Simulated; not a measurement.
# GdS: which moments are parallel?

GdS, cubic, space group Fm3̄m (No. 225). Collinear spins, PBEsol+U. Red arrows stand for moments up, blue ones for moments down; the arrows' direction in space is only a way to draw them. Other atoms are drawn small. Thin lines mark a cell that repeats in the calculation.

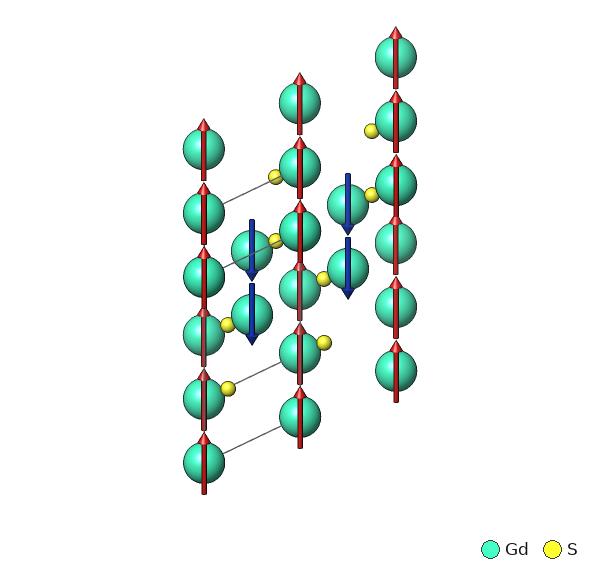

The Gd atoms carry 7.07 μB each, as the program attributes them to the atoms. Counted once each, as many moments point up as down, so the order is antiferromagnetic; the picture shows some atoms more than once. Seen from any one Gd atom, of the 12 Gd at 3.95 Å, 6 are parallel and 6 antiparallel; all six Gd at 5.59 Å are antiparallel; of the 24 Gd at 6.85 Å, 12 are parallel and 12 antiparallel. Whether this order is the lowest in energy takes runs of other orders to tell.

Cost of the run (SCF, PBEsol+U, spin-polarised, GdS, 4 atoms, k-mesh 8×8×4, cutoff 420 eV): 4.3 s of wall time on 4 threads of Arm Neoverse V1, shared host.
